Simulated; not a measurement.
# CH₃ClOS₂W: a spread of methods and bases, part 2 of 2

Gaussian basis; the settings change from run to run. Earlier steps stand in the parts before.

## (7) PBEsol/def2-SVPD

Options: D4 dispersion, the search for lower states set to light.

Input file in.yaml:

```yaml
crystal:
  periodic: [false, false, false]
  atoms:
    - {symbol: C, position_ang: [0.870845, -1.378087, -0.165178]}
    - {symbol: O, position_ang: [0.357552, -0.219004, 0.439047]}
    - {symbol: W, position_ang: [-0.738554, 1.229959, 0.229165]}
    - {symbol: S, position_ang: [-2.679671, 0.529176, -0.262595]}
    - {symbol: S, position_ang: [-0.018239, 2.380648, -1.401419]}
    - {symbol: Cl, position_ang: [-0.807151, 2.483662, 2.106111]}
    - {symbol: H, position_ang: [1.524363, -1.877306, 0.551953]}
    - {symbol: H, position_ang: [1.441743, -1.105460, -1.056151]}
    - {symbol: H, position_ang: [0.049113, -2.043578, -0.440932]}
basis:
  gaussian: {orbitals: def2-SVPD}
hamiltonian: {xc: {name: PBEsol}, dispersion: d4}
scf: {lower_state_search: light}
```

Run with:

```sh
$ dft run in.yaml --threads 4 --pin off --events-out ev --progress --plain --max-ram 11315MiB
```

The program printed:

```text
Functional definition: PBEsol
  name "PBEsol"
  cite "Perdew et al., Phys. Rev. Lett. 100, 136406 (2008) doi:10.1103/PhysRevLett.100.136406"
  cite "Perdew, Burke & Ernzerhof, Phys. Rev. Lett. 77, 3865 (1996) doi:10.1103/PhysRevLett.77.3865"
  parent pbesol
  exchange = pbesol_x
  correlation = pbesol_c
1678 factors; their error is unknown
mean field evaluation 1: about -39053.5523 eV, gradient 6.0e1 eV
mean field evaluation 2: about -38947.9230 eV, gradient 2.2e2 eV
mean field evaluation 4: about -39060.5075 eV, gradient 2.0e1 eV
mean field evaluation 8: about -39061.4948 eV, gradient 6.8e-1 eV
mean field evaluation 16: about -39061.4303 eV, gradient 4.2e-3 eV
mean field -39061.43032889 eV, -1435.4810877985 hartree, gradient 4.7e-5 eV, S^2 0.000000; 0 other end points of the search recorded, 0 dependent functions left out
reference -39061.43038569 eV, -1435.4810898857 hartree; 40, 40 occupied and 143, 143 virtual orbitals, 1678 factors
Total energy: -39061.55544125 eV, -1435.4856855927 hartree
```

Wall time 2.6 s (4 threads of Arm Neoverse V2, shared host).

## (8) RPA/def2-TZVPP

Set apart from the defaults: relativity set to none.

Changes to in.yaml since step 7:

```diff
@@ -13,4 +13,4 @@
 basis:
-  gaussian: {orbitals: def2-SVPD}
-hamiltonian: {xc: {name: PBEsol}, dispersion: d4}
-scf: {lower_state_search: light}
+  gaussian: {orbitals: def2-TZVPP}
+hamiltonian: {xc: {name: HF}, pseudopotentials: {relativity: none}}
+correlation: {method: rpa}
```

The command is unchanged.

The program printed:

```text
Functional definition: HF
  name "HF"
  cite "Fock, Z. Phys. 61, 126 (1930) doi:10.1007/BF01340294"
  parent pbe
  exchange = exact_x
  correlation = 0
1740 factors; integrals over basis functions are off by at most 8.3e-4 eV
mean field evaluation 1: about -39059.3084 eV, gradient 5.5e1 eV
mean field evaluation 2: about -39059.7764 eV, gradient 5.5e1 eV
mean field evaluation 4: about -39066.5946 eV, gradient 7.2e0 eV
mean field evaluation 8: about -39066.7542 eV, gradient 1.1e0 eV
mean field evaluation 16: about -39066.7593 eV, gradient 2.4e-6 eV
mean field -39066.75929954 eV, -1435.6769238574 hartree, gradient 2.6e-6 eV, S^2 0.000000; 1 other end points of the search recorded, 0 dependent functions left out
17 core orbitals not correlated: weight in the atoms' cores, before any rotation towards them, 1.000 or more for the frozen orbitals, at most 0.000 for the correlated occupied ones
reference -39066.75929954 eV, -1435.6769238574 hartree; 23, 23 occupied and 246, 246 virtual orbitals, 1740 factors
Total energy: -39109.70019294 eV, -1437.2549725838 hartree
```

Wall time 11 s (4 threads of Arm Neoverse V2, shared host); peak memory 0.86 GiB.

## (9) wB97X-V/x2c-TZVPPall

Changes to in.yaml since step 8:

```diff
@@ -13,4 +13,4 @@
 basis:
-  gaussian: {orbitals: def2-TZVPP}
-hamiltonian: {xc: {name: HF}, pseudopotentials: {relativity: none}}
-correlation: {method: rpa}
+  gaussian: {orbitals: x2c-TZVPPall}
+hamiltonian: {xc: {name: wB97X-V}}
+output: {forces: true}
```

Same command.

The program printed, cut to the lines that bear on the results:

```text
Functional definition: wB97X-V
  name "wB97X-V"
  cite "Mardirossian & Head-Gordon, Phys. Chem. Chem. Phys. 16, 9904 (2014) doi:10.1039/C3CP54374A"
  cite "Becke, J. Chem. Phys. 107, 8554 (1997) doi:10.1063/1.475007"
  cite "Vydrov & Van Voorhis, J. Chem. Phys. 133, 244103 (2010) doi:10.1063/1.3521275"
[...]
      + integral(e_c_pw_opposite_spin*poly(b97_u_opposite, cos0, cos1)) + vv10(b, c)
2324 factors; their error is unknown
348 factors; integrals over basis functions are off by at most 6.3e-5 eV
[...]
mean field -476770.33922034 eV, -17520.9867998045 hartree, gradient 2.5e-5 eV, S^2 0.000000; 0 other end points of the search recorded, 0 dependent functions left out
[...]
reference -476770.33921761 eV, -17520.9867997042 hartree; 70, 70 occupied and 257, 257 virtual orbitals, 2324 factors
Total energy: -476770.33921761 eV, -17520.9867997042 hartree
Relativity: scalar
Atom 0 at     0.870845    -1.378087    -0.165178 Å, force     0.157660    -0.332421    -0.149298 eV/Å
Atom 1 at     0.357552    -0.219004     0.439047 Å, force    -0.404628     0.698212     0.160787 eV/Å
Atom 2 at    -0.738554     1.229959     0.229165 Å, force    -0.172823    -0.159176    -0.656909 eV/Å
Atom 3 at    -2.679671     0.529176    -0.262595 Å, force     0.623589     0.220282     0.196139 eV/Å
Atom 4 at    -0.018239     2.380648    -1.401419 Å, force    -0.207646    -0.356623     0.550777 eV/Å
Atom 5 at    -0.807151     2.483662     2.106111 Å, force     0.025641    -0.097018    -0.096898 eV/Å
Atom 6 at     1.524363    -1.877306     0.551953 Å, force    -0.001425     0.001267     0.000259 eV/Å
Atom 7 at     1.441743    -1.105460    -1.056151 Å, force    -0.004225     0.016533    -0.004757 eV/Å
Atom 8 at     0.049113    -2.043578    -0.440932 Å, force    -0.016144     0.008944    -0.000101 eV/Å
Dipole moment:     0.416232    -0.577991     0.059421 e Å
```

It took 39 s on 4 threads of Arm Neoverse V2, shared host; peak memory 2.4 GiB.

Largest force 0.823 eV/Å, dipole 3.43 D.

## (10) B3LYP5/ANO-RCC-VTZP

This run has atoms shaken by 0.03 Å.

Input file in.yaml:

```yaml
crystal:
  periodic: [false, false, false]
  atoms:
    - {symbol: C, position_ang: [0.858801, -1.416386, -0.142257]}
    - {symbol: O, position_ang: [0.399155, -0.207510, 0.420746]}
    - {symbol: W, position_ang: [-0.715529, 1.270238, 0.203380]}
    - {symbol: S, position_ang: [-2.678226, 0.543540, -0.270212]}
    - {symbol: S, position_ang: [-0.060221, 2.331414, -1.408188]}
    - {symbol: Cl, position_ang: [-0.811547, 2.484390, 2.146262]}
    - {symbol: H, position_ang: [1.573169, -1.869165, 0.540906]}
    - {symbol: H, position_ang: [1.439064, -1.096497, -1.063305]}
    - {symbol: H, position_ang: [0.036176, -2.100229, -0.409929]}
basis:
  gaussian: {orbitals: ANO-RCC-VTZP}
hamiltonian: {xc: {name: B3LYP5}}
output: {forces: true}
```

The command is unchanged.

The program printed, cut to the lines that bear on the results:

```text
Functional definition: B3LYP5
  name "B3LYP5"
  cite "Stephens, Devlin, Chabalowski & Frisch, J. Phys. Chem. 98, 11623 (1994) doi:10.1021/j100096a001"
  cite "Becke, Phys. Rev. A 38, 3098 (1988) doi:10.1103/PhysRevA.38.3098"
  cite "Lee, Yang & Parr, Phys. Rev. B 37, 785 (1988) doi:10.1103/PhysRevB.37.785"
  cite "Vosko, Wilk & Nusair, Can. J. Phys. 58, 1200 (1980) doi:10.1139/p80-159"
[...]
2195 factors; integrals over basis functions are off by at most 1.0e-3 eV
[...]
mean field -476769.91824834 eV, -17520.9713293689 hartree, gradient 2.2e-5 eV, S^2 0.000000; 0 other end points of the search recorded, 0 dependent functions left out
[...]
reference -476769.91858685 eV, -17520.9713418089 hartree; 70, 70 occupied and 238, 238 virtual orbitals, 2195 factors
Total energy: -476769.91858685 eV, -17520.9713418089 hartree
Relativity: scalar
Atom 0 at     0.858801    -1.416386    -0.142257 Å, force     0.922899     0.706466    -1.485409 eV/Å
Atom 1 at     0.399155    -0.207510     0.420746 Å, force    -0.789898     0.545983     0.272831 eV/Å
Atom 2 at    -0.715529     1.270238     0.203380 Å, force    -1.112700    -2.619999     2.734353 eV/Å
Atom 3 at    -2.678226     0.543540    -0.270212 Å, force     0.342647     0.137770     0.090363 eV/Å
Atom 4 at    -0.060221     2.331414    -1.408188 Å, force     1.099471     1.816916    -2.432968 eV/Å
Atom 5 at    -0.811547     2.484390     2.146262 Å, force     0.092536    -0.003945    -0.297385 eV/Å
Atom 6 at     1.573169    -1.869165     0.540906 Å, force    -0.172543    -0.146060     0.159678 eV/Å
Atom 7 at     1.439064    -1.096497    -1.063305 Å, force    -0.654600    -0.774921     0.748818 eV/Å
Atom 8 at     0.036176    -2.100229    -0.409929 Å, force     0.272188     0.337789     0.209719 eV/Å
Dipole moment:     0.434589    -0.494502    -0.057902 e Å
```

Run time: 51 s. Hardware: 4 threads of Arm Neoverse V2, shared host; peak memory 1.9 GiB.

Largest force 3.947 eV/Å, dipole 3.17 D.

## (11) The runs in one table

```csv
level,charge,multiplicity,geometry,functions,energy (eV),time
rPW86-PBE/def2-TZVPD,0,1,"relaxed, point charge",285,-39200.592,13 s
PBE-QIDH/def2-mTZVPP,0,1,relaxed,175,-39130.411,11 s
B3LYP5/def2-TZVP,0,3,relaxed,231,-39151.376,23 s
wB97/def2-mTZVPP,0,1,shaken,175,-39156.606,6 s
B3LYP5/def2-TZVP,-1,2,scaled,231,-39150.180,70 s
PBEsol/def2-SVPD,0,1,relaxed,183,-39061.555,2.6 s
RPA/def2-TZVPP,0,1,relaxed,286,-39109.700,11 s
wB97X-V/x2c-TZVPPall,0,1,relaxed,327,-476770.339,39 s
B3LYP5/ANO-RCC-VTZP,0,1,shaken,308,-476769.919,51 s
```

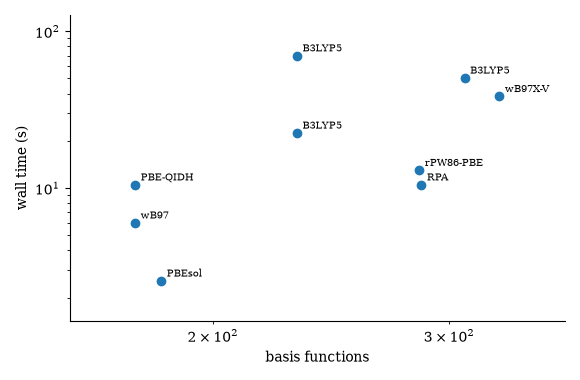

Wall time against the number of basis functions (shared host).

## (12) What came out

What follows sums up all 2 parts.

```
                                         quantity                    value
                                             runs                        9
                                         quickest  PBEsol/def2-SVPD, 2.6 s
                                          slowest   B3LYP5/def2-TZVP, 70 s
spread of total energies, same state and geometry              437708.8 eV
                  dipole, same state and geometry           3.43 to 3.54 D
```

B3LYP5/def2-TZVP took 27 times as long as PBEsol/def2-SVPD. The jobs differ in tasks and options as well as level. Total energies at one charge and spin differ by 437709 eV between levels, so only differences within one level mean anything. Some of these runs are scalar-relativistic and others not, which shifts the totals of all-electron atoms past neon by several eV an atom and more; core potentials, where a basis has them, take the core out of the total altogether. At the PBE0-D4/def2-TZVP geometry and in the same state, the sound runs without point charges leave forces up to 0.82 eV/Å (wB97X-V/x2c-TZVPPall), against 3.9 eV/Å where the atoms were moved.
